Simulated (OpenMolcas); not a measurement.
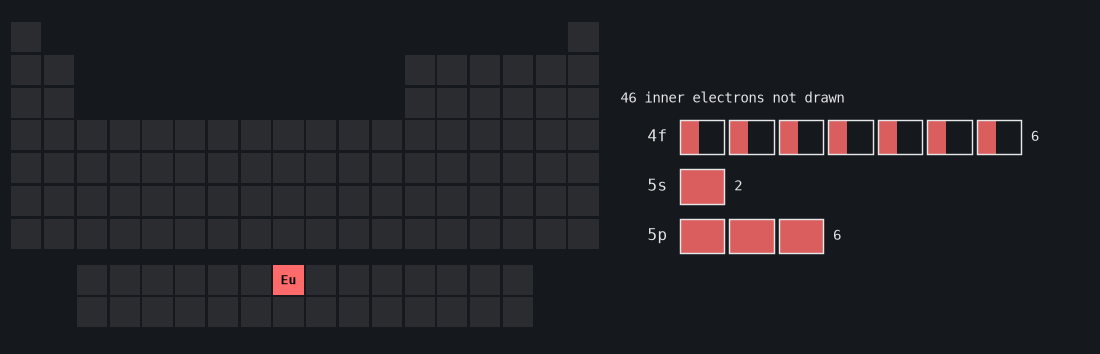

Left, the place of europium in the periodic table; right, the outer shells of the leading configuration of the lowest level: a box for each of the 2l + 1 orbitals, shaded by the share of the shell that is filled, with the electron count at the right.

## Multiconfigurational calculation: Eu³⁺ (part 1 of 2)

Eu³⁺, among 6 point charges of −2 e at 2.75 Å, trigonal prism (D3h), axial distortion 1.12, whose field is part of the energies. Computed at this level: state-averaged CASSCF, active space 6 electrons in the shell 4f, basis ANO-RCC-VDZP, DKH2 scalar Hamiltonian, spin-orbit coupling by RASSI with atomic mean-field integrals (OpenMolcas).

**Input file**
```
&GATEWAY
Coord
1

Eu 0.0 0.0 0.0
Basis=ANO-RCC-VDZP
Group=NoSym
NoMove
AngMom=0.0 0.0 0.0
AMFI
XField
6 Angstrom 0
2.252448 0.000000 1.577650 -2.000000
-1.126224 1.950677 1.577650 -2.000000
-1.126224 -1.950677 1.577650 -2.000000
2.252448 0.000000 -1.577650 -2.000000
-1.126224 1.950677 -1.577650 -2.000000
-1.126224 -1.950677 -1.577650 -2.000000
&SEWARD
&RASSCF
FileOrb=start.orb
Symmetry=1
Spin=7
nActEl=6 0 0
Inactive=27
Ras2=7
CIRoot=7 7 1
SDav=7
CIMx=300
Iter=120 100
PrWF=0.3
OrbListing=Nothing
MaxOrb=0
>>> COPY $Project.JobIph JOB001
&RASSCF
FileOrb=start.orb
Symmetry=1
Spin=5
nActEl=6 0 0
Inactive=27
Ras2=7
CIRoot=140 140 1
SDav=140
CIMx=300
Iter=120 100
PrWF=0.3
OrbListing=Nothing
MaxOrb=0
CIOnly
>>> COPY $Project.JobIph JOB002
&RASSCF
FileOrb=start.orb
Symmetry=1
Spin=3
nActEl=6 0 0
Inactive=27
Ras2=7
CIRoot=162 162 1
SDav=588
CIMx=300
Iter=120 100
PrWF=0.3
OrbListing=Nothing
MaxOrb=0
CIOnly
>>> COPY $Project.JobIph JOB003
&RASSI
NrOfJobIphs=3 7 77 3
1 2 3 4 5 6 7
1 2 3 4 5 6 7 8 9 10 11 12 13 14 15 16 17 18 19 20 21 22 23 24 25 26 27
28 29 30 31 32 33 34 35 36 37 38 39 40 41 42 43 44 45 46 47 48 49 50 51
52 53 54 55 56 57 58 59 60 61 62 63 64 65 66 67 68 69 70 71 72 73 74 75
76 77
1 2 3
IphNames
JOB001
JOB002
JOB003
EJob
SpinOrbit
DIPRint=1.0
SOCoupling=1000.0
Subsets=2
Property=9
'ANGMOM' 1 'ANGMOM' 2 'ANGMOM' 3 'MLTPL  1' 1 'MLTPL  1' 2 'MLTPL  1' 3
'AMFI' 1 'AMFI' 2 'AMFI' 3
SOProperty=3
'ANGMOM' 1 'ANGMOM' 2 'ANGMOM' 3
```

The file start.orb holds starting orbitals from an earlier step. A driver script formed the levels outside the program, from RASSI's spin-orbit matrix and the active-space energies, averaged over the components of each term or state.

Hardware: 1 thread of Arm Neoverse V1, 24 GiB of memory available, shared host.

Command:
```bash
OMP_NUM_THREADS=1 MOLCAS_MEM=2252 MOLCAS_PROJECT=a pymolcas a.inp > a.log  # once for each step of the input, in one work folder
```

**Log (extracts)**
```
--- SEWARD ---
Basis set label: EU.ANO-RCC...7S6P4D2F1G.

      Electronic valence basis set:
      ------------------
      Associated Effective Charge  63.000000 au
      Associated Actual Charge     63.000000 au
      Nuclear Model: Point charge

      Shell  nPrim  nBasis  Cartesian Spherical Contaminant
         s      25       7        X
         p      22       6        X
         d      15       4                 X
         f      11       2                 X
         g       4       1                 X
                  Relativistic Douglas-Kroll-Hess integrals:
                    - DKH order of Hamiltonian: 2
                    - DKH order of Properties : 0
                  Atomic mean-field integrals
--- RASSCF ---
Wave function specifications:
      -----------------------------

      Number of closed shell electrons          54
      Number of electrons in active shells       6
      Max number of holes in RAS1 space          0
      Max nr of electrons in RAS3 space          0
      Number of inactive orbitals               27
      Number of active orbitals                  7
      Number of secondary orbitals              34
      Spin quantum number                      3.0
      State symmetry                             1
Orbital specifications:
      -----------------------

      Symmetry species                           1
                                                 a
      Frozen orbitals                            0
      Inactive orbitals                         27
      Active orbitals                            7
      RAS1 orbitals                              0
      RAS2 orbitals                              7
      RAS3 orbitals                              0
      Secondary orbitals                        34
      Deleted orbitals                           0
      Number of basis functions                 68
      Number of CSFs                             7
      Number of root(s) required                 7
      Iter CI   SX   CI       RASSCF       Energy    max ROT     max BLB   max BLB  Level Ln srch  Step   QN
          iter iter root      energy       change     param      element    value   shift minimum  type update
 Nr of preliminary CI iterations:   1
      Total energies have been shifted. Add               -10000.00 au
        1   1    8    0  -840.29494680    0.00E+00  -9.37E-02   25  40 1 -2.97E-01*  0.00   0.00    SX    NO
        2   1    9    0  -840.40391415   -1.09E-01* -6.63E-02   21  50 1 -1.49E-01*  0.43   0.00    SX    NO
        3   1    9    0  -840.44127733   -3.74E-02* -3.81E-02   18  42 1  9.30E-02*  0.16   0.00    SX    NO
        4   1    9    0  -840.44918377   -7.91E-03* -2.70E-02   18  42 1 -5.55E-02*  0.33   0.00    SX    NO
        5   1    8    0  -840.45379407   -4.61E-03* -1.01E-02   18  42 1  3.85E-02*  0.21   0.61    QN   YES
        6   1    6    0  -840.45697764   -3.18E-03* -4.67E-04   18  42 1  1.81E-03*  0.25   1.03    QN   YES
        7   1    6    0  -840.45698091   -3.26E-06* -2.67E-04   25  47 1  3.32E-04*  0.26   1.06    QN   YES
        8   1    5    0  -840.45698106   -1.57E-07* -1.08E-04   26  43 1 -1.15E-04*  0.26   1.01    QN   YES
        9   1    5    0  -840.45698109   -3.07E-08* -8.84E-06   21  50 1 -2.97E-05   0.26   1.05    QN   YES
       10   1    4    0  -840.45698109   -1.02E-09   4.19E-06   34  45 1  1.90E-06   0.26   0.95    QN   YES
      Convergence after 10 iterations
       11   1    4    0  -840.45698109   -3.09E-11   4.19E-06   17  41 1  1.00E-06   0.26   0.95    QN   YES
      Natural orbitals and occupation numbers for root  1
      sym 1:   1.000000   0.000000   1.000000   1.000000   1.000000   1.000000   1.000000
      Natural orbitals and occupation numbers for root  2
      sym 1:   1.000000   1.000000   1.000000   1.000000   1.000000  -0.000000   1.000000
      Natural orbitals and occupation numbers for root  3
      sym 1:   1.000000   1.000000   1.000000   1.000000   1.000000   1.000000  -0.000000
::    RASSCF root number  1 Total energy: -10840.45744905
::    RASSCF root number  2 Total energy: -10840.45744905
::    RASSCF root number  3 Total energy: -10840.45689146
::    RASSCF root number  4 Total energy: -10840.45682725
::    RASSCF root number  5 Total energy: -10840.45682725
::    RASSCF root number  6 Total energy: -10840.45680427
::    RASSCF root number  7 Total energy: -10840.45661935
--- RASSCF ---
Wave function specifications:
      -----------------------------

      Number of closed shell electrons          54
      Number of electrons in active shells       6
      Max number of holes in RAS1 space          0
      Max nr of electrons in RAS3 space          0
      Number of inactive orbitals               27
      Number of active orbitals                  7
      Number of secondary orbitals              34
      Spin quantum number                      2.0
      State symmetry                             1
Orbital specifications:
      -----------------------

      Symmetry species                           1
                                                 a
      Frozen orbitals                            0
      Inactive orbitals                         27
      Active orbitals                            7
      RAS1 orbitals                              0
      RAS2 orbitals                              7
      RAS3 orbitals                              0
      Secondary orbitals                        34
      Deleted orbitals                           0
      Number of basis functions                 68
      Number of CSFs                           140
      Number of root(s) required               140
      Iter CI   SX   CI       RASSCF       Energy    max ROT     max BLB   max BLB  Level Ln srch  Step   QN
          iter iter root      energy       change     param      element    value   shift minimum  type update
 Nr of preliminary CI iterations:   1
        1   1    0    0-10840.23361219    0.00E+00   0.00E+00   31  56 1 -1.74E-02*  0.00   0.00    SX    NO
      Natural orbitals and occupation numbers for root  1
      sym 1:   0.951671   0.817306   0.817306   0.830337   0.816044   0.816044   0.951292
      Natural orbitals and occupation numbers for root  2
      sym 1:   0.782448   0.912102   0.912528   0.924518   0.813998   0.875393   0.779013
      Natural orbitals and occupation numbers for root  3
      sym 1:   0.779020   0.912325   0.912306   0.924518   0.875393   0.813998   0.782440
::    RASSCF root number  1 Total energy: -10840.34642429
::    RASSCF root number  2 Total energy: -10840.34637043
::    RASSCF root number  3 Total energy: -10840.34637043
::    RASSCF root number  4 Total energy: -10840.34627306
::    RASSCF root number  5 Total energy: -10840.34627306
::    RASSCF root number  6 Total energy: -10840.33092437
::    RASSCF root number  7 Total energy: -10840.33092437
::    RASSCF root number  8 Total energy: -10840.33074747
::    RASSCF root number  9 Total energy: -10840.33070563
::    RASSCF root number 10 Total energy: -10840.33070563
::    RASSCF root number 11 Total energy: -10840.33058667
::    RASSCF root number 12 Total energy: -10840.33058667
::    RASSCF root number 13 Total energy: -10840.33042257
::    RASSCF root number 14 Total energy: -10840.33039826
::    RASSCF root number 15 Total energy: -10840.33025234
::    RASSCF root number 16 Total energy: -10840.33025234
::    RASSCF root number 17 Total energy: -10840.33021386
::    RASSCF root number 18 Total energy: -10840.33021386
::    RASSCF root number 19 Total energy: -10840.33005569
::    RASSCF root number 20 Total energy: -10840.33005569
::    RASSCF root number 21 Total energy: -10840.33002536
::    RASSCF root number 22 Total energy: -10840.33002528
::    RASSCF root number 23 Total energy: -10840.32481022
::    RASSCF root number 24 Total energy: -10840.32480197
::    RASSCF root number 25 Total energy: -10840.32472469
::    RASSCF root number 26 Total energy: -10840.32472469
::    RASSCF root number 27 Total energy: -10840.32452212
::    RASSCF root number 28 Total energy: -10840.32452212
::    RASSCF root number 29 Total energy: -10840.32451326
::    RASSCF root number 30 Total energy: -10840.32451326
--- RASSCF ---
Wave function specifications:
      -----------------------------

      Number of closed shell electrons          54
      Number of electrons in active shells       6
      Max number of holes in RAS1 space          0
      Max nr of electrons in RAS3 space          0
      Number of inactive orbitals               27
      Number of active orbitals                  7
      Number of secondary orbitals              34
      Spin quantum number                      1.0
      State symmetry                             1
Orbital specifications:
      -----------------------

      Symmetry species                           1
                                                 a
      Frozen orbitals                            0
      Inactive orbitals                         27
      Active orbitals                            7
      RAS1 orbitals                              0
      RAS2 orbitals                              7
      RAS3 orbitals                              0
      Secondary orbitals                        34
      Deleted orbitals                           0
      Number of basis functions                 68
      Number of CSFs                           588
      Number of root(s) required               162
      Iter CI   SX   CI       RASSCF       Energy    max ROT     max BLB   max BLB  Level Ln srch  Step   QN
          iter iter root      energy       change     param      element    value   shift minimum  type update
 Nr of preliminary CI iterations:   1
        1   1    0    0-10840.22603843    0.00E+00   0.00E+00   31  56 1 -1.86E-02*  0.00   0.00    SX    NO
      Natural orbitals and occupation numbers for root  1
      sym 1:   0.867522   0.859980   0.859980   0.847528   0.850834   0.850834   0.863321
      Natural orbitals and occupation numbers for root  2
      sym 1:   0.848181   0.857671   0.868715   0.860027   0.862399   0.850777   0.852231
      Natural orbitals and occupation numbers for root  3
      sym 1:   0.852406   0.868626   0.862767   0.848171   0.860024   0.850789   0.857217
::    RASSCF root number  1 Total energy: -10840.25290214
::    RASSCF root number  2 Total energy: -10840.25290208
::    RASSCF root number  3 Total energy: -10840.25290208
::    RASSCF root number  4 Total energy: -10840.24753072
::    RASSCF root number  5 Total energy: -10840.24753072
::    RASSCF root number  6 Total energy: -10840.24752047
::    RASSCF root number  7 Total energy: -10840.24752036
::    RASSCF root number  8 Total energy: -10840.24750705
::    RASSCF root number  9 Total energy: -10840.24750705
::    RASSCF root number 10 Total energy: -10840.24747940
::    RASSCF root number 11 Total energy: -10840.24747084
::    RASSCF root number 12 Total energy: -10840.24745330
::    RASSCF root number 13 Total energy: -10840.24745330
::    RASSCF root number 14 Total energy: -10840.24744266
::    RASSCF root number 15 Total energy: -10840.24744266
::    RASSCF root number 16 Total energy: -10840.24743755
::    RASSCF root number 17 Total energy: -10840.24743379
::    RASSCF root number 18 Total energy: -10840.24743379
::    RASSCF root number 19 Total energy: -10840.24743297
::    RASSCF root number 20 Total energy: -10840.24742385
::    RASSCF root number 21 Total energy: -10840.24742385
::    RASSCF root number 22 Total energy: -10840.24740978
::    RASSCF root number 23 Total energy: -10840.24740978
::    RASSCF root number 24 Total energy: -10840.24740470
::    RASSCF root number 25 Total energy: -10840.24720653
::    RASSCF root number 26 Total energy: -10840.24720653
::    RASSCF root number 27 Total energy: -10840.24327635
::    RASSCF root number 28 Total energy: -10840.24327635
::    RASSCF root number 29 Total energy: -10840.24326235
::    RASSCF root number 30 Total energy: -10840.24323896
```

(Continued in part 2.) Outcome of the run: converged.

Timing: the OpenMolcas run behind this took 66 s of wall time on one thread of Arm Neoverse V1. The machine was shared with other jobs.
